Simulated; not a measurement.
# Grüneisen parameters and expansion of SnTe (Fm-3m), part 2 of 4

Wanted: mode Grüneisen parameters of SnTe and a free-energy fit over volumes.

DFT PBEsol, scalar-relativistic, plane waves, PAW; PAW set soft_1.

So far. Step 2 (Probe on a coarse mesh): The start is under -0.33 GPa at this level and looks like an insulator or semiconductor on this mesh.

The database entry behind the starting cell differs from later determinations by our own check (about 0.3 % short), so it need not match the best structure at ambient conditions.

In doubt: the program warns that the response may not be converged on this k-mesh (step 5), which bears on dielectric and field responses.

### 4. Relaxing to small residual forces and stress

The thresholds are tightened for a last relaxation ahead of the phonons, and where mesh or smearing change with them the cell follows.

input.yaml reads:

```yaml
crystal:
  lattice:
    - [0.0, 3.1441310458, 3.1441310458]
    - [3.1441310458, 0.0, 3.1441310458]
    - [3.1441310458, 3.1441310458, 0.0]
  atoms:
    - { symbol: Sn, position: [0.0, 0.0, 0.0] }
    - { symbol: Te, position: [0.5, 0.5, 0.5] }
kpoints:
  mp_grid: { grid: [12, 12, 12] }
hamiltonian:
  xc: pbesol
  pseudopotentials: { kind: paw, paw: { folder: soft_1 }, xc_functional: pbe }
scf:
  occupations: { method: gaussian, width: 0.01 }
  lower_state_search: "off"
output:
  forces: true
  stress: true
  eigenvalues: true
  write_density: true
  write_potential: true
  elf: true
  volumetric_format: npy
relax:
  adjacent_minimum: "off"
  f_tol: 0.001
  max_steps: 60
  cell: { stress_tol: 0.01 }
```

Run with:

```sh
$ dft run input.yaml --threads 8 --pin off --max-ram 16384MiB --backend cpu --events-out ev --progress --plain --runs-dir out
```

Numbers of over 12 decimals in the logs are rounded to 6 here.

The log of the run:

```text
[...]
Crystal: 2 atoms, lattice volume = 62.163 Å³
Basis set: ecut = 420 eV, 1243 PW (Γ), exchange–correlation on 60×60×60 points (8 copies of the dense FFT grid, shifted against one another)
Bands: 19, of which v1, the nominal top of the filled ones, is band 15 counted from 1 (14 counted from 0)
Symmetry: 48 space group operations
[...]
k-points: 72 of 1728
[...]
SCF iter   1: F=—  HF=-12852.013093 eV  |F-HF|=—  |Δ(HF+E_count)|=         —  Δρ=1.07e-2  dr2=7.04e-2  ethr=3.10e-3  ⟨swp⟩=7.7  Hψ=7926  notcnv=0
[...]
SCF iter   6: F=-12852.007747 eV  HF=-12852.007747 eV  |F-HF|=4.42e-9  |Δ(HF+E_count)|=   3.63e-7  Δρ=5.93e-6  dr2=1.37e-8  ethr=3.33e-10  ⟨swp⟩=10.7  Hψ=10490  notcnv=0
SCF 1 converged in 6 iterations: F = -12852.007747 eV  dr2 = 1.37e-8
[...]
relax step   1: F+E_penalty+E_count = -12852.00774725 eV  Δ(F+E_penalty+E_count) = +0.000e0 eV  max|allowed force component| = 1.433e-29 eV/Å  Δτ_max = 0.0000 Å  P = +0.006 GPa  Ω = 62.163 Å³  (6 SCF iters, dr2 threshold 1.00e-7 eV, accepted)
[...]
SCF iter   9: F=-12852.007747 eV  HF=-12852.007747 eV  |F-HF|=5.46e-12  |Δ(HF+E_count)|=  1.82e-12  Δρ=2.65e-11  dr2=5.97e-19  ethr=1.00e-12  ⟨swp⟩=2.0  Hψ=3512  notcnv=0
SCF 2 converged in 9 iterations: F = -12852.007747 eV  dr2 = 5.97e-19
relax step   2: F+E_penalty+E_count = -12852.00774726 eV  Δ(F+E_penalty+E_count) = -7.334e-9 eV  max|allowed force component| = 2.150e-29 eV/Å  Δτ_max = 0.0000 Å  P = +0.006 GPa  Ω = 62.163 Å³  stress off target by 6.33e-3 GPa  SCF on the basis re-selected at this cell (its energy is not comparable with the rows above)  (9 SCF iters)
basis re-selected at this cell: Δ(F+E_penalty+E_count) = -7.334e-9 eV, ΔP = -0.000 GPa vs the last step (what re-selecting the basis moved, of the pressure what is left beyond the Pulay correction that the steps carried, after the strain that the cell walked since its last selection, with what the two solves' SCF thresholds leave and, on support functions, any second-order correction that the steps lacked; it is no m [...]
SCF converged after 9 iterations
Free energy (F): -12852.007747 eV
[...]
Internal energy: -12852.007747 eV  (E = F + TS)
E sigma→0 (E₀):  -12852.007747 eV
Fermi energy:    9.673012 eV
[...]
--- Stress (GPa, compression-positive) ---
        0.006331      -0.000000       0.000000
        0.000000       0.006331      -0.000000
       -0.000000       0.000000       0.006331
  P = ⅓ Tr σ = 0.0063 GPa (0.063 kbar)
--- Band table (eV; the first three rows and the last of 72) ---
  k-point 0: bands = [... 11 lower, 4.9532, 7.4980, 7.4980, 7.4980, 12.9951, 12.9951, 12.9951, 14.3751]
  k-point 1: bands = [... 11 lower, 4.5966, 7.5075, 7.5075, 7.7574, 12.6491, 12.6491, 12.6595, 14.3046]
  k-point 2: bands = [... 11 lower, 3.8203, 7.5401, 7.5401, 8.2469, 11.9401, 11.9401, 11.9717, 14.3353]
  k-point 71: bands = [... 11 lower, 2.2395, 4.7645, 4.7645, 8.8331, 10.4732, 14.2282, 14.2282, 15.7201]
--- Relaxed structure (1 steps of the walk, 1 accepted, 1 SCFs on fresh bases) ---
[...]
cell:  # Å, volume = 62.1630 Å³
    - [0.0, 3.1441310458, 3.1441310458]
    - [3.1441310458, 0.0, 3.1441310458]
    - [3.1441310458, 3.1441310458, 0.0]
  atoms:
    - { symbol: Sn, position: [0.0, 0.0, 0.0] }
    - { symbol: Te, position: [0.5, 0.5, 0.5] }
```

It took 1.9 s on 8 threads of Arm Neoverse V2, shared host; peak memory 0.45 GiB; 12 s of CPU time.

Little changed from the start: no atom moved by 0.005 Å and no cell edge by 0.1 %.

Numbers from this step:

```yaml
pressure: 0.006331 GPa
gap_on_the_k_mesh: 0.1605 eV
```

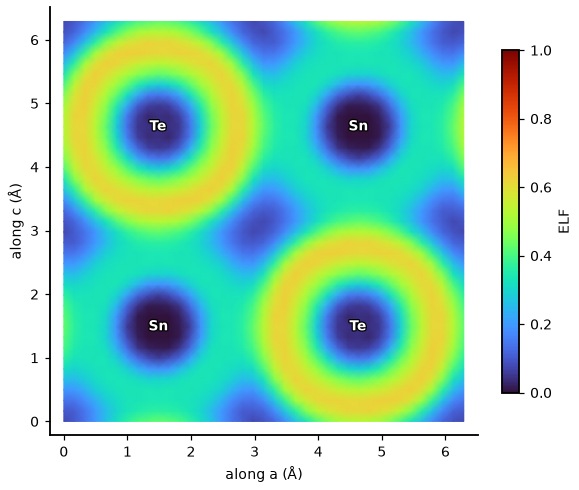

ELF in the ac plane of the conventional cell at fractional y = 0.000, with atoms of Sn and Te within 0.2 Å of it. It is the smooth field of the valence electrons, not physical close to the nuclei. The map starts off the cell's origin, so that atoms lie inside it.

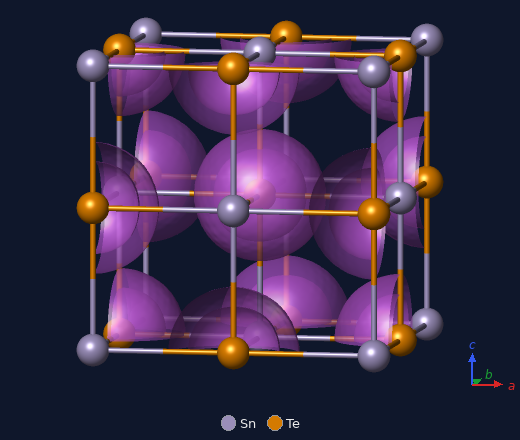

Surface of ELF = 0.55.

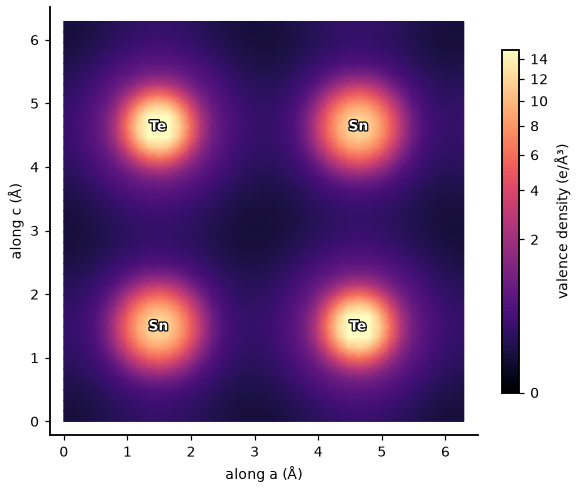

Valence density in the ac plane of the conventional cell at fractional y = 0.000, with atoms of Sn and Te within 0.2 Å of it. It is the smooth field of the valence electrons, not physical close to the nuclei. The map starts off the cell's origin, so that atoms lie inside it. The colour scale is stretched toward low values.

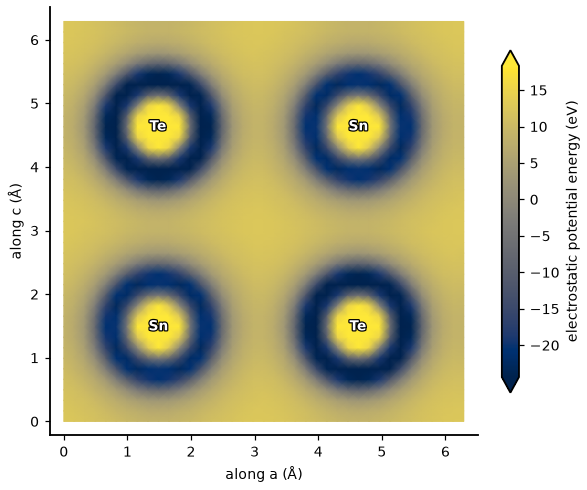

Electrostatic potential energy in the ac plane of the conventional cell at fractional y = 0.000, with atoms of Sn and Te within 0.2 Å of it. With pseudopotentials it is smooth inside the atoms' cores, unlike the true potential. The map starts off the cell's origin, so that atoms lie inside it.

The residual pressure is 0.0063 GPa, small enough for phonons.

### 5. Lattice dynamics at this volume, occupations Gaussian, smearing width 0.01 eV

Phonons at this volume give one point of F(V, T); meshes stay fixed along the series.

input.yaml, the sections that differ from step 4:

```yaml
output:
  eigenvalues: true
phonons:
  method: dfpt
  qmesh: [4, 4, 4]
  temperatures: { t_max: 1000, t_step: 50 }
  qpath:
    path:
      - [[0.0, 0.0, 0.0], [0.5, 0.0, 0.5], [0.625, 0.25, 0.625]]
      - [[0.375, 0.375, 0.75], [0.0, 0.0, 0.0], [0.5, 0.5, 0.5], [0.5, 0.25, 0.75], [0.5, 0.0, 0.5]]
    npoints: 10
# crystal, kpoints, hamiltonian, scf: as in step 4
# relax: removed
```

The log of the run:

```text
[...]
Crystal: 2 atoms, lattice volume = 62.163 Å³
Basis set: ecut = 420 eV, 1243 PW (Γ), exchange–correlation on 60×60×60 points (8 copies of the dense FFT grid, shifted against one another)
Bands: 19, of which v1, the nominal top of the filled ones, is band 15 counted from 1 (14 counted from 0)
Symmetry: 48 space group operations
k-points: 72 of 1728
[...]
SCF iter   1: F=—  HF=-12852.013093 eV  |F-HF|=—  |Δ(HF+E_count)|=         —  Δρ=1.07e-2  dr2=7.04e-2  ethr=3.10e-3  ⟨swp⟩=7.7  Hψ=7926  notcnv=0
[...]
SCF iter   8: F=-12852.007747 eV  HF=-12852.007747 eV  |F-HF|=7.28e-12  |Δ(HF+E_count)|=  2.87e-10  Δρ=1.52e-7  dr2=9.33e-12  ethr=1.00e-12  ⟨swp⟩=5.6  Hψ=8129  notcnv=0
SCF 1 converged in 8 iterations: F = -12852.007747 eV  dr2 = 9.33e-12
[...]
SCF iter   8: F=-12852.007747 eV  HF=-12852.007747 eV  |F-HF|=1.82e-12  |Δ(HF+E_count)|=  3.64e-12  Δρ=2.93e-9  dr2=3.94e-15  ethr=1.00e-12  ⟨swp⟩=1.1  Hψ=3125  notcnv=0
SCF 2 converged in 8 iterations: F = -12852.007747 eV  dr2 = 3.94e-15
k-points: 163 of 1728 (irreducible under 8 space group operations, time reversal used)
[...]
SCF iter   3: F=-12852.007747 eV  HF=-12852.007747 eV  |F-HF|=2.36e-11  |Δ(HF+E_count)|=  5.09e-11  Δρ=2.25e-7  dr2=2.84e-11  ethr=1.00e-12  ⟨swp⟩=6.0  Hψ=15421  notcnv=0
SCF 3 converged in 3 iterations: F = -12852.007747 eV  dr2 = 2.84e-11
NSCF: frozen V_eff on 163 k-points
[...]
DFPT response loops at Γ: preconditioner auto → Resta (q_TF=auto, 2.416 Å⁻¹)  ε∞=19.3 (no band partly filled); β = 1.00, the filter's whole step (`scf.mixing.beta` (0.50) is not read by the response loops at its default; to damp them type it under 1.00, their step now; it binds the ground state too); Broyden in place of MSR1
k-points: 349 of 4096 (irreducible under 8 space group operations, time reversal used)
[...]
SCF iter   5: F=-12852.007631 eV  HF=-12852.007631 eV  |F-HF|=1.09e-11  |Δ(HF+E_count)|=  3.73e-10  Δρ=3.05e-7  dr2=3.67e-11  ethr=1.00e-12  ⟨swp⟩=6.9  Hψ=40765  notcnv=0
SCF 4 converged in 5 iterations: F = -12852.007631 eV  dr2 = 3.67e-11
[...]
WARN: field response: the 16×16×16 k-mesh looks too coarse for the field response at k = (0.0000, 0.0000, -0.5000), direct gap 0.161 eV: take ε∞, Z* and everything formed from them as unconverged in the mesh. The response there varies over an interband length of 25.09 Å as this mesh's differences read it, which a coarse mesh reads short; the mesh's real-space period, 71.1 Å, is under 14 times that, 351.3 Å: inside a basis, on 16×16×16 points, no mesh in reach settles the response, and the basis was left for a k-mesh; the unit cell's calculation goes to no denser one, since its bounds end there (phonons.dielectric has them); [rest of the remark cut]
[...]
WARN: eigensolver did not converge in 4 slots of this pass, the one above among them; of largest residual over every band (k=32): 1 band(s) unlocked (lowest unlocked band 18, counted from 0; max residual 1.05e-5 eV among the unlocked bands, 1.05e-5 eV over every band); of lowest unlocked band (k=6): band 18
[...]
SCF converged after 8 iterations
Free energy (F): -12852.007747 eV
[...]
Internal energy: -12852.007747 eV  (E = F + TS)
E sigma→0 (E₀):  -12852.007747 eV
Fermi energy:    9.673012 eV
[...]
--- Band table (eV; the first three rows and the last of 72) ---
  k-point 0: bands = [... 11 lower, 4.9532, 7.4980, 7.4980, 7.4980, 12.9951, 12.9951, 12.9951, 14.3751]
  k-point 1: bands = [... 11 lower, 4.5966, 7.5075, 7.5075, 7.7574, 12.6491, 12.6491, 12.6595, 14.3046]
  k-point 2: bands = [... 11 lower, 3.8203, 7.5401, 7.5401, 8.2469, 11.9401, 11.9401, 11.9717, 14.3353]
  k-point 71: bands = [... 11 lower, 2.2395, 4.7645, 4.7645, 8.8331, 10.4732, 14.2282, 14.2282, 15.7201]
--- Phonons (Γ-DFPT): 2 representative perturbations + reference (Σ response iterations 6) ---
  ASR residual: 1.594e-4 → 0.000e0 eV/Å²; symmetrization residual: 1.305e-6 eV/Å²
  ASR residual per site (eV/Å²): 6.13e-5 1.59e-4
  Γ frequencies (cm⁻¹): 0.00 0.00 0.00 27.41 27.41 27.41
  Unit cell's response to a homogeneous field, on a k mesh of 16×16×16: 1 representative field direction (Σ response iterations 10)
  ε∞ (high-frequency dielectric tensor):
       93.699346    -0.000000     0.000000
        0.000000    93.699346    -0.000000
        0.000000     0.000000    93.699346
  ε⁰ (static dielectric tensor): not given — the deck does not say what the cell's rigid motions are, and on a molecule in a box or a wire the rigid rotations would enter the sum over the modes at Γ. For a crystal or a slab, whose only rigid motions are the translations, set phonons.rigid_motions: translations.
  Born effective charges Z* (e; rows j = field, columns β = displacement):
    site 0:
         8.26949    0.00000   -0.00000
        -0.00000    8.26949    0.00000
         0.00000   -0.00000    8.26949
    site 1:
        -8.26949   -0.00000    0.00000
         0.00000   -8.26949   -0.00000
        -0.00000    0.00000   -8.26949
  Z* charge neutrality: 1.558e-5 e pre-enforcement
  k-mesh period / interband length: 71.1 Å / 25.09 Å = 2.84 at k = (0.0000, 0.0000, -0.5000), direct gap 0.161 eV — UNDER 14: by this measure the k-mesh is too coarse for the response
  optical modes at Γ without the LO–TO term, one row a degenerate level:
      ω (cm⁻¹)  modes    IR ((D/Å)²/amu)
         27.41      3            76.9635
  optical modes at Γ + LO–TO along q̂ = [1.0000, 0.0000, 0.0000]:
      ω (cm⁻¹)  modes    IR ((D/Å)²/amu)
         27.41      2            51.3090
        100.72      1            25.6545
  optical modes at Γ + LO–TO along q̂ = [0.0000, 1.0000, 0.0000]:
      ω (cm⁻¹)  modes    IR ((D/Å)²/amu)
         27.41      2            51.3090
        100.72      1            25.6545
  optical modes at Γ + LO–TO along q̂ = [0.0000, 0.0000, 1.0000]:
      ω (cm⁻¹)  modes    IR ((D/Å)²/amu)
         27.41      2            51.3090
        100.72      1            25.6545
--- Phonons (arbitrary-q DFPT): 8 irreducible q on the 4×4×4 mesh ---
  q = [0.0000, 0.0000, 0.0000] (star 1, of the zone-centre solve; hermiticity 1.54e-5, symmetrization 1.28e-10): -0.00 0.00 0.00 27.41 27.41 27.41
  q = [0.0000, 0.0000, 0.2500] (star 8, 2 solved perturbations on 936 of 1728 k-point pairs; hermiticity 8.10e-6, symmetrization 3.16e-12): 49.49 49.49 65.81 99.11 99.11 132.97
[...]
q = [0.0000, 0.2500, 0.2500] (star 6, 4 solved perturbations in 1608 linear systems a pass and spin channel, the states on 510 of 1728 k-point pairs; hermiticity 1.02e-5, symmetrization 1.82e-12): 29.07 29.07 73.32 73.32 89.84 104.62
[...]
sum rule: each row above includes the acoustic sum rule's correction from the zone centre's row sums; it moved no ω² by more than (0.58 cm⁻¹)²
  mesh force constants: q→R imaginary residual 2.03e-18; ASR residual 1.594e-4 → 0.000e0 eV/Å²; symmetrization residual 1.776e-15 eV/Å²
  interpolated dispersion: 63 rows × 6 modes
  density of states and harmonic sums: on the 20×20×20 q-mesh, interpolated from the force constants of a 4×4×4 supercell (with the dipole–dipole term)
  largest difference from the sums on the solved wave vectors: F 9.05e-3 eV, S 1.31e-5 and C_V 4.00e-6 eV/K
  zero-point energy: 0.029575 eV/cell   skipped modes (ω ≤ 0): 3   left out of the sums: 6.25e-5 of the cell's modes: C_V's classical limit lies that fraction below 3 k_B per atom; for a crystal, a wire or a layer, F and S can be off by more, and a phonons.interpolated_qmesh denser along its periods is the remedy for the sampling
```

Elapsed: 4 min, on 8 threads; peak memory 4.5 GiB.

This step gave:

```
Γ frequencies                            : 0, 0, 0, 27.41, 27.41, 27.41 cm⁻¹ (negative: imaginary)
lowest frequency on the path             : 0 cm⁻¹
zero-point energy                        : 0.02958 eV/cell
point group                              : m-3m
highest frequency                        : 136.2 cm⁻¹
Debye temperature from the second moment : 155 K
```

LO-TO term included. The phonon branches at the labelled points (cm⁻¹):

| point | branch 1 | branch 2 | branch 3 | branch 4 | branch 5 | branch 6 |
| --- | --- | --- | --- | --- | --- | --- |
| Γ | 0 | 0 | 0 | 27 | 27 | 101 |
| X | 33 | 33 | 45 | 78 | 78 | 79 |
| U | 51 | 52 | 66 | 79 | 92 | 112 |
| jump to K | 51 | 52 | 66 | 79 | 92 | 112 |
| Γ | 0 | 0 | 0 | 27 | 27 | 101 |
| L | 79 | 79 | 100 | 100 | 107 | 123 |
| W | 44 | 44 | 82 | 82 | 90 | 99 |
| X | 33 | 33 | 45 | 78 | 78 | 79 |

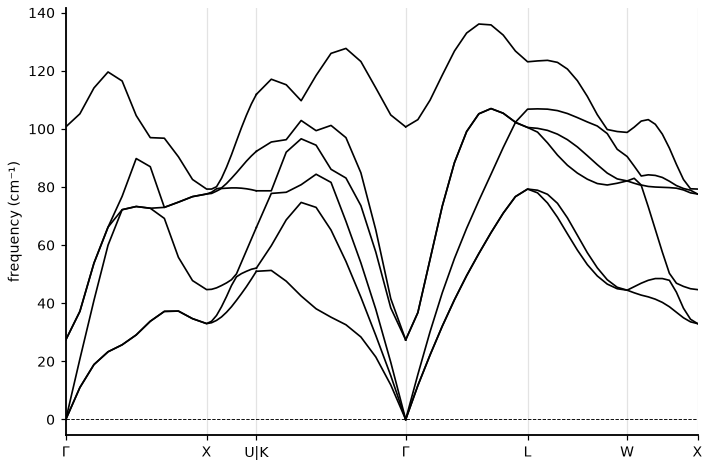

Phonon branches along the path.

The phonon density of states has structure finer than the step of the table below, so its rows give means over 10 cm⁻¹, whole bins alone (the curve runs from 1 to 137 cm⁻¹). Peaks (cm⁻¹: height): 49.0: 0.0856, 81.0: 0.119, 101.0: 0.118.

Tetrahedra on 20 20 20, mean over bins of 2 cm⁻¹. Phonon density of states against wavenumber; means over each step:

| wavenumber (cm⁻¹) | phonon density of states (1/cm⁻¹/cell) |
| --- | --- |
| 10 | 3.9e-4 |
| 20 | 0.00272 |
| 30 | 0.0133 |
| 40 | 0.0457 |
| 50 | 0.0737 |
| 60 | 0.0487 |
| 70 | 0.0513 |
| 80 | 0.0930 |
| 90 | 0.0864 |
| 100 | 0.0997 |
| 110 | 0.0361 |
| 120 | 0.0345 |
| 130 | 0.0142 |

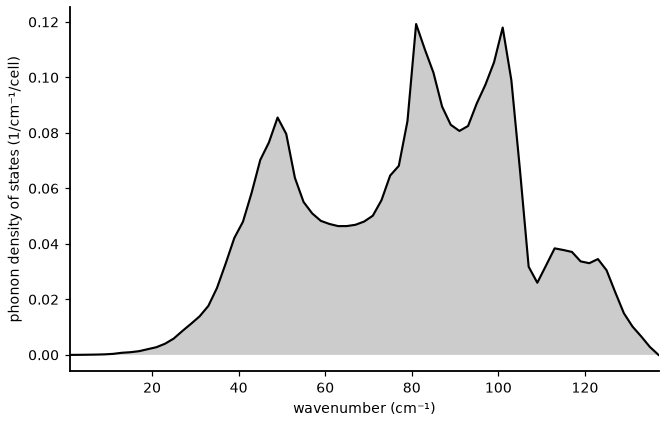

Phonon density of states, plotted against wavenumber.

Harmonic. Thermo, by row:

| T (K) | F_vib (meV/atom) | S (J/mol-atom/K) | C_V (J/mol-atom/K) |
| --- | --- | --- | --- |
| 0 | 14.79 | 0 | 0 |
| 50 | 12.86 | 10.83 | 16.34 |
| 100 | 3.48 | 24.49 | 22.21 |
| 150 | -11.77 | 33.83 | 23.67 |
| 200 | -31.17 | 40.72 | 24.21 |
| 250 | -53.73 | 46.15 | 24.47 |
| 300 | -78.84 | 50.63 | 24.61 |
| 350 | -106.1 | 54.43 | 24.7 |
| 400 | -135.2 | 57.73 | 24.76 |
| 450 | -165.8 | 60.65 | 24.8 |
| 500 | -198 | 63.26 | 24.82 |
| 550 | -231.4 | 65.63 | 24.84 |
| 600 | -266 | 67.79 | 24.86 |
| 650 | -301.6 | 69.78 | 24.87 |
| 700 | -338.3 | 71.63 | 24.88 |
| 750 | -375.8 | 73.34 | 24.89 |
| 800 | -414.2 | 74.95 | 24.89 |
| 850 | -453.5 | 76.46 | 24.9 |
| 900 | -493.5 | 77.88 | 24.91 |
| 950 | -534.2 | 79.23 | 24.91 |
| 1000 | -575.6 | 80.51 | 24.91 |

The modes has structure finer than the step of the table below, so its rows give means over 10 cm⁻¹, whole bins alone (the curve runs from -10 to 150 cm⁻¹). Peaks (cm⁻¹: height): Sn 49.5: 0.0570, 80.8: 0.0393, 115.0: 0.0254; Te 81.8: 0.0678, 99.9: 0.0885.

Phonopy on the run's constants, 15x15x15 mesh, Gaussian sigma 2.0 cm⁻¹. Modes against wavenumber; means over each step; values in 1/cm⁻¹/cell:

| wavenumber (cm⁻¹) | Sn | Te |
| --- | --- | --- |
| 0 | 4.2e-5 | 4.4e-5 |
| 10 | 2.7e-4 | 1.8e-4 |
| 20 | 0.00188 | 0.00116 |
| 30 | 0.00903 | 0.00505 |
| 40 | 0.0308 | 0.0158 |
| 50 | 0.0502 | 0.0208 |
| 60 | 0.0338 | 0.0155 |
| 70 | 0.0334 | 0.0176 |
| 80 | 0.0386 | 0.0540 |
| 90 | 0.0281 | 0.0586 |
| 100 | 0.0203 | 0.0762 |
| 110 | 0.0203 | 0.0189 |
| 120 | 0.0231 | 0.0107 |
| 130 | 0.00956 | 0.00533 |
| 140 | 4.4e-4 | 2.8e-4 |

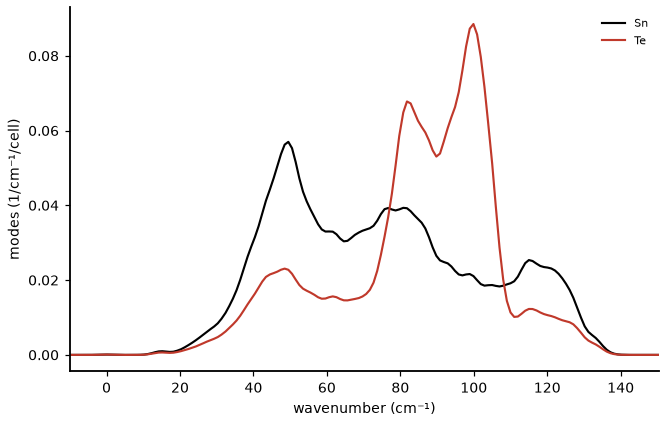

Modes, plotted against wavenumber.

Born charge (rows field, columns displacement) (e), principal values of the symmetric part by kind of site:

| atom | atoms with these values | low | middle | high | mean |
| --- | --- | --- | --- | --- | --- |
| Sn1 | 1 | 8.27 | 8.27 | 8.27 | 8.27 |
| Te2 | 1 | -8.27 | -8.27 | -8.27 | -8.27 |

In full for Sn1:

```
8.27 0.00 0.00
0.00 8.27 0.00
0.00 0.00 8.27
```

ε∞:

```
93.70  0.00  0.00
 0.00 93.70  0.00
 0.00  0.00 93.70
```

No LO-TO term. Modes at Γ, with each element's share of the kinetic energy:

| mode | frequency (cm⁻¹) | symmetry | Sn % | Te % |
| --- | --- | --- | --- | --- |
| 1 | 0.0 | T1u | 48 | 52 |
| 2 | 0.0 | T1u | 48 | 52 |
| 3 | 0.0 | T1u | 48 | 52 |
| 4 | 27.4 | T1u | 52 | 48 |
| 5 | 27.4 | T1u | 52 | 48 |
| 6 | 27.4 | T1u | 52 | 48 |

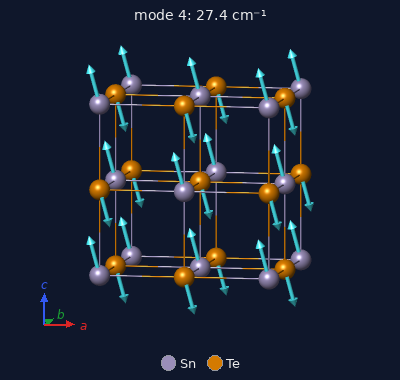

Displacement patterns of mode 4 at Γ; arrows are exaggerated. Some periodic images of atoms are drawn too.

No mode is imaginary beyond numerical noise at the solved wavevectors.

[end of part 2 of 4]

[Logs are printed without paths, hosts, clocks, repeated set-up lines and the standing remarks that a program may print on its own settings, such as how far it seeks lower states.]

[Hosts, paths, dates, database ids (printed as entryN), source tags and the programs' standing remarks are cut or masked in the printed files.]

[A step with changed settings may run another functional than the one named; its input shows which.]

[Of the runs on displaced cells, only some may be shown.]
